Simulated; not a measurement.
# H₂O (triplet): correlated methods under varied settings at distance H1–H2 along a hydrogen transfer = 1.259 Å

Aim: run H₂O (triplet) at one geometry under a spread of methods and options, and see what each costs and gives.

The runs use an electronic-structure code, Gaussian basis; the settings change from run to run.

4 further runs of the same task are left out: 1 for a mislabelled method, 3 that didn't finish.

**1. What is computed**

The geometry derives from fragments relaxed apart (PBE0/def2-TZVP) and kept rigid, so it is no stationary point. A hydrogen atom is moved between rigid fragments.

3 atoms, charge 0, spin multiplicity 3.

Atoms are counted from 1 here; the program's logs count them from 0.

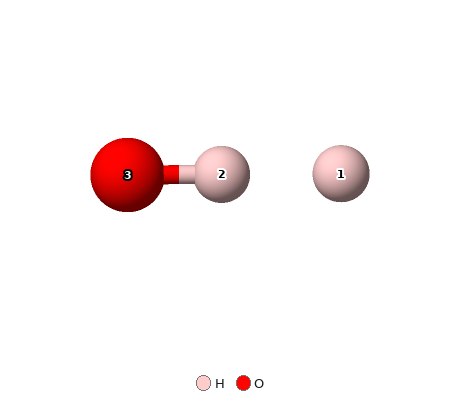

The structure; hydrogen pink, oxygen red; atoms are numbered from 1 in the order of the file.

**2. CCSD(T) on UHF/pcseg-2**

in.yaml reads:

```yaml
crystal:
  periodic: [false, false, false]
  atoms:
    - {symbol: H, position_ang: [0.000000, 0.000000, -1.169333]}
    - {symbol: H, position_ang: [0.000000, 0.000000, 0.089667]}
    - {symbol: O, position_ang: [0.000000, 0.000000, 1.079667]}
basis:
  gaussian: {orbitals: pcseg-2}
magnetization: {spin_polarized: true, initial_magnetization: 2}
correlation: {method: ccsd_t, electrons: all}
accuracy: high
scf: {omitted_lower_state_checks: [cluster_reference]}
```

Command:

```
> dft run in.yaml --threads 1 --pin off --events-out ev --progress --plain --max-ram 2393MiB
```

The program printed:

```text
Functional definition: HF
  name "HF"
  cite "Fock, Z. Phys. 61, 126 (1930) doi:10.1007/BF01340294"
  parent pbe
  exchange = exact_x
  correlation = 0
these checks for a lower state are left out or cut short: cluster_reference
793 factors; integrals over basis functions are off by at most 3.5e-9 eV
mean field evaluation 1: about -2064.3501 eV, gradient 1.2e1 eV
mean field evaluation 2: about -2064.3519 eV, gradient 1.2e1 eV
mean field evaluation 4: about -2065.4449 eV, gradient 2.4e0 eV
mean field evaluation 8: about -2065.5117 eV, gradient 1.8e-1 eV
mean field evaluation 16: about -2065.5071 eV, gradient 9.3e-1 eV
mean field -2065.51239241 eV, -75.9061803665 hartree, gradient 2.0e-8 eV, S^2 2.015149; 2 other end points of the search recorded, 0 dependent functions left out
reference -2065.51239241 eV, -75.9061803665 hartree; 6, 4 occupied and 52, 54 virtual orbitals, 793 factors
second order -5.56632500 eV of doubles, -0.00000000 eV of singles
cycle   1  -5.82597948 eV  change   -2.6e-1 eV  update   4.1e-2
cycle   2  -5.95173814 eV  change   -1.3e-1 eV  update   1.4e-2
cycle   3  -5.98074945 eV  change   -2.9e-2 eV  update   7.5e-3
cycle   4  -5.97911014 eV  change    1.6e-3 eV  update   2.7e-3
cycle   5  -5.97954403 eV  change   -4.3e-4 eV  update   1.2e-3
cycle   6  -5.98024950 eV  change   -7.1e-4 eV  update   4.2e-4
cycle   7  -5.98023560 eV  change    1.4e-5 eV  update   1.5e-4
cycle   8  -5.98022035 eV  change    1.5e-5 eV  update   5.8e-5
cycle   9  -5.98021367 eV  change    6.7e-6 eV  update   2.2e-5
cycle  10  -5.98020698 eV  change    6.7e-6 eV  update   8.1e-6
cycle  11  -5.98021107 eV  change   -4.1e-6 eV  update   2.9e-6
cycle  12  -5.98021016 eV  change    9.1e-7 eV  update   9.2e-7
cycle  13  -5.98021030 eV  change   -1.4e-7 eV  update   2.7e-7
cycle  14  -5.98021032 eV  change   -1.9e-8 eV  update   9.8e-8
cycle  15  -5.98021023 eV  change    8.9e-8 eV  update   3.8e-8
cycle  16  -5.98021024 eV  change   -1.2e-8 eV  update   1.6e-8
cycle  17  -5.98021024 eV  change    6.9e-9 eV  update   4.0e-8
cycle  18  -5.98021022 eV  change    1.5e-8 eV  update   1.2e-8
cycle  19  -5.98021023 eV  change   -7.9e-9 eV  update   3.9e-9
cycle  20  -5.98021023 eV  change   -1.8e-9 eV  update   1.7e-9
cycle  21  -5.98021023 eV  change  -4.3e-10 eV  update  5.5e-10
perturbative correction -0.14886108 eV, -0.0054705439 hartree
Total energy: -2071.64146373 eV, -76.1314195830 hartree
Checks for a lower state left out: cluster_reference
```

Wall time 2.4 s (1 thread of Arm Neoverse V2, shared host); peak memory 0.26 GiB.

From the report: ⟨S²⟩ of the determinant 2.015 (pure triplet: 2.00); correlation -6.1291 eV; T1 0.011; largest double amplitude 0.04.

**3. CASCI(4,3)/def2-mTZVP**

in.yaml reads:

```yaml
crystal:
  periodic: [false, false, false]
  atoms:
    - {symbol: H, position_ang: [0.000000, 0.000000, -1.169333]}
    - {symbol: H, position_ang: [0.000000, 0.000000, 0.089667]}
    - {symbol: O, position_ang: [0.000000, 0.000000, 1.079667]}
basis:
  gaussian: {orbitals: def2-mTZVP}
magnetization: {spin_polarized: false, initial_magnetization: 2}
correlation: {active_space: {window: {electrons: 4, orbitals: 3}, fixed_orbitals: true}}
```

Launched as before.

The program printed:

```text
Functional definition: HF
  name "HF"
  cite "Fock, Z. Phys. 61, 126 (1930) doi:10.1007/BF01340294"
  parent pbe
  exchange = exact_x
  correlation = 0
284 factors; integrals over basis functions are off by at most 1.1e-3 eV
mean field evaluation 1: about -2064.2610 eV, gradient 1.3e1 eV
mean field evaluation 2: about -2064.2617 eV, gradient 1.3e1 eV
mean field evaluation 4: about -2065.2067 eV, gradient 2.7e0 eV
mean field evaluation 8: about -2065.2404 eV, gradient 9.1e-2 eV
mean field evaluation 16: about -2065.2405 eV, gradient 6.1e-5 eV
mean field -2065.24046407 eV, -75.8961871843 hartree, gradient 2.3e-6 eV, S^2 2.000000; 2 other end points of the search recorded, 0 dependent functions left out
reference -2065.24046407 eV, -75.8961871843 hartree; 6, 4 occupied and 24, 26 virtual orbitals, 284 factors
state -2065.24046407 eV, -75.8961871843 hartree
Total energy: -2065.24046407 eV, -75.8961871843 hartree
```

Wall time 0.12 s (1 thread of Arm Neoverse V2, shared host).

From the report: 2 determinants; active occupations 2.00, 1.00, 1.00. With so small a space the active step adds no correlation: the energy is the mean field's.

**4. MP2 on ROHF/6-31G**

in.yaml, as its differences from that of step 3:

```diff
@@ -7,4 +7,5 @@
 basis:
-  gaussian: {orbitals: def2-mTZVP}
+  gaussian: {orbitals: 6-31G}
 magnetization: {spin_polarized: false, initial_magnetization: 2}
-correlation: {active_space: {window: {electrons: 4, orbitals: 3}, fixed_orbitals: true}}
+correlation: {method: mp2, electrons: outside_noble_gas}
+output: {forces: true}
```

Launched as before.

The program printed:

```text
Functional definition: HF
  name "HF"
  cite "Fock, Z. Phys. 61, 126 (1930) doi:10.1007/BF01340294"
  parent pbe
  exchange = exact_x
  correlation = 0
139 factors; integrals over basis functions are off by at most 4.2e-4 eV
mean field evaluation 1: about -2063.0240 eV, gradient 1.3e1 eV
mean field evaluation 2: about -2063.0254 eV, gradient 1.3e1 eV
mean field evaluation 4: about -2063.7910 eV, gradient 2.2e0 eV
mean field evaluation 8: about -2063.8122 eV, gradient 4.9e-2 eV
mean field evaluation 16: about -2063.8122 eV, gradient 5.8e-6 eV
mean field -2063.81220169 eV, -75.8436995099 hartree, gradient 6.8e-6 eV, S^2 2.000000; 2 other end points of the search recorded, 0 dependent functions left out
mean field evaluation 32: about -2063.9334 eV, gradient 1.9e-4 eV
1 core orbitals not correlated: weight in the atoms' cores, before any rotation towards them, 1.000 or more for the frozen orbitals, at most 0.000 for the correlated occupied ones
reference -2063.81220169 eV, -75.8436995099 hartree; 5, 3 occupied and 7, 9 virtual orbitals, 139 factors
second order -2.47339551 eV of doubles, -0.04969210 eV of singles
the calculation of the forces begins
Total energy: -2066.33528930 eV, -75.9364212694 hartree
Atom 0 at     0.000000     0.000000    -1.169333 Å, force     0.000000     0.000000    -0.966928 eV/Å
Atom 1 at     0.000000     0.000000     0.089667 Å, force     0.000000     0.000000    -0.192112 eV/Å
Atom 2 at     0.000000     0.000000     1.079667 Å, force     0.000000     0.000000     1.159041 eV/Å
Dipole moment:    -0.000000    -0.000000    -0.429653 e Å
```

It took 0.09 s on 1 thread of Arm Neoverse V2, shared host.

**5. CCSDTQ on UHF/6-31G**

in.yaml, as its differences from that of step 4:

```diff
@@ -8,4 +8,3 @@
   gaussian: {orbitals: 6-31G}
-magnetization: {spin_polarized: false, initial_magnetization: 2}
-correlation: {method: mp2, electrons: outside_noble_gas}
-output: {forces: true}
+magnetization: {spin_polarized: true, initial_magnetization: 2}
+correlation: {method: ccsdtq, electrons: all}
```

The command is unchanged.

The program printed:

```text
Functional definition: HF
  name "HF"
  cite "Fock, Z. Phys. 61, 126 (1930) doi:10.1007/BF01340294"
  parent pbe
  exchange = exact_x
  correlation = 0
213 factors; integrals over basis functions are off by at most 2.5e-8 eV
mean field evaluation 1: about -2063.0337 eV, gradient 1.0e1 eV
mean field evaluation 2: about -2063.0383 eV, gradient 1.0e1 eV
mean field evaluation 4: about -2063.8962 eV, gradient 1.8e0 eV
mean field evaluation 8: about -2063.9334 eV, gradient 2.2e-3 eV
mean field evaluation 16: about -2063.8935 eV, gradient 1.8e0 eV
mean field evaluation 32: about -2063.9288 eV, gradient 7.8e-1 eV
mean field evaluation 64: about -2063.9334 eV, gradient 2.7e-3 eV
mean field -2063.93341118 eV, -75.8481538764 hartree, gradient 1.2e-6 eV, S^2 2.015687; 3 other end points of the search recorded, 0 dependent functions left out
determinant -2063.93341118 eV, -75.8481538764 hartree, with singles and doubles -2066.66462320 eV, -75.9485240670 hartree
determinant -2060.63980349 eV, -75.7271160263 hartree, with singles and doubles -2062.85293271 eV, -75.8084470252 hartree
reference -2063.93341118 eV, -75.8481538764 hartree; 6, 4 occupied and 7, 9 virtual orbitals, 213 factors
second order -2.44405584 eV of doubles, -0.00000000 eV of singles
cycle   1  -2.61722038 eV  change   -1.7e-1 eV  update   3.5e-2
cycle   2  -2.72604337 eV  change   -1.1e-1 eV  update   1.5e-2
cycle   3  -2.75796895 eV  change   -3.2e-2 eV  update   7.6e-3
cycle   4  -2.75807457 eV  change   -1.1e-4 eV  update   2.9e-3
cycle   5  -2.75863169 eV  change   -5.6e-4 eV  update   1.3e-3
cycle   6  -2.75915929 eV  change   -5.3e-4 eV  update   5.9e-4
cycle   7  -2.75908278 eV  change    7.7e-5 eV  update   2.2e-4
cycle   8  -2.75907269 eV  change    1.0e-5 eV  update   9.7e-5
cycle   9  -2.75908238 eV  change   -9.7e-6 eV  update   2.9e-5
cycle  10  -2.75907318 eV  change    9.2e-6 eV  update   1.3e-5
cycle  11  -2.75907277 eV  change    4.0e-7 eV  update   6.1e-6
cycle  12  -2.75907136 eV  change    1.4e-6 eV  update   2.3e-6
cycle  13  -2.75907087 eV  change    4.9e-7 eV  update   1.2e-6
Total energy: -2066.69248205 eV, -75.9495478607 hartree
```

Wall time 17 s (1 thread of Arm Neoverse V2, shared host); peak memory 0.32 GiB.

From the report: ⟨S²⟩ of the determinant 2.016 (pure triplet: 2.00); correlation -2.7591 eV; T1 0.008; largest double amplitude 0.05.

**6. All runs side by side**

```
                 level         correlated  functions  energy (eV)    time
CCSD(T) on UHF/pcseg-2                all         58   -2071.6415   2.4 s
 CASCI(4,3)/def2-mTZVP                            30   -2065.2405  0.12 s
     MP2 on ROHF/6-31G  outside noble gas         13   -2066.3353  0.09 s
   CCSDTQ on UHF/6-31G                all         13   -2066.6925    17 s
```

**7. What came out**

| quantity | value |
| --- | --- |
| runs | 4 |
| quickest | MP2 on ROHF/6-31G, 0.09 s |
| slowest | CCSDTQ on UHF/6-31G, 17 s |

Total energies in different bases, with other cores or another treatment of relativity can't be set against each other. CCSDTQ on UHF/6-31G took 184 times as long as MP2 on ROHF/6-31G; the jobs differ in more than the method.
